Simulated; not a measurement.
# ZrO2 (Cubic zirconia, Fm-3m): energy less the reference against strain, fitted and tested on a withheld row

The database entry behind the starting cell differs from later determinations by our own check (about 0.5 % short), so it need not match the best structure at ambient conditions.

System: ZrO2 (Cubic zirconia, Fm-3m), 2 O and 1 Zr in the cell. From the study “ZrO2 (Cubic zirconia, Fm-3m) under uniaxial strain along [110]”.

Method: DFT LDA, scalar-relativistic, plane waves, PAW; PAW set soft_1. Settings shared by all rows: cutoff 420 eV, 8×8×8 k-mesh. The PAW files were made for PBE; the program adapts parts of them to the functional of the run, but their partial waves stay those of PBE, an approximation that was not tested in this session. Only the zone centre was solved, so an instability at another wavevector cannot show here.

Stress is positive in compression; energies are extrapolated to zero smearing, and E0 is that at rest; the edges not held and the atoms are relaxed in each cell.

Computed values, one withheld:

```tsv
strain (%)	energy less the reference (meV/atom)
-4	13.47
-3	7.41
-2	3.25
-1	0.82
0	0.00
1	0.80
2	?
3	6.82
4	11.98
```

**Question.** Choose a law, fit it, and give the withheld energy less the reference (strain = 2 %).

**Law.** Counted from rest, the energy starts with the square of the strain, and a cubic term holds the first anharmonic part. In symbols, E = c2 x² + c3 x³, x in %, with energy less the reference in meV/atom.

**Fit.** Least squares on 7 rows gives c2 = 0.79411 and c3 = -0.011517.

```tsv
strain (%)	computed	fit	computed − fit
-4	13.47	13.443	0.027
-3	7.41	7.458	-0.048
-2	3.25	3.269	-0.019
-1	0.82	0.806	0.014
1	0.80	0.783	0.017
3	6.82	6.836	-0.016
4	11.98	11.969	0.011
```

The cubic term is negative, so stretching costs less than compression of the same size.

**Prediction.** At strain = 2 % the law predicts 3.084 meV/atom. The computed value is 3.05 meV/atom, 0.034 below the prediction. The row lies between fitted rows, so this is an interpolation. The miss is 1.4 times the rms residual of the fit, 0.025.

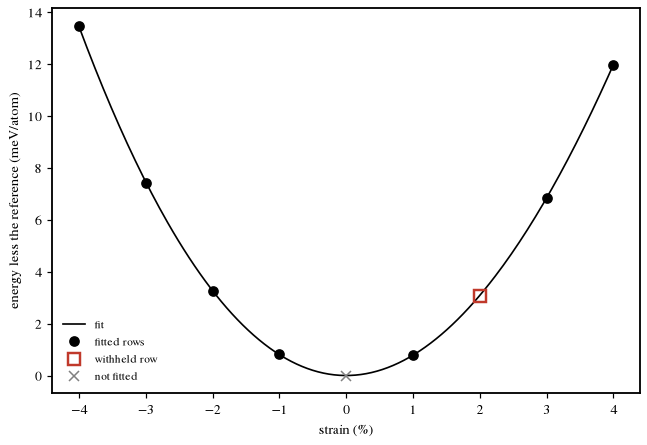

The rows, the fitted law and the withheld row.

Measured cost of this study's runs, whether or not they are used above (LDA, ZrO2, 3 atoms, k-mesh 8×8×8, cutoff 420 eV), all on 4 threads of Intel Xeon at 2.50GHz (Skylake/Cascade Lake), shared host:

| run | runs | wall time |
| --- | --- | --- |
| cell relaxation | 10 | 5.7 to 32 s each |
| DFPT phonons | 9 | 25 to 44 s each |

[Logs are printed without paths, hosts, clocks, repeated set-up lines and the standing remarks that a program may print on its own settings, such as how far it seeks lower states.]

[Hosts, paths, dates, database ids (printed as entryN), source tags and the programs' standing remarks are cut or masked in the printed files.]
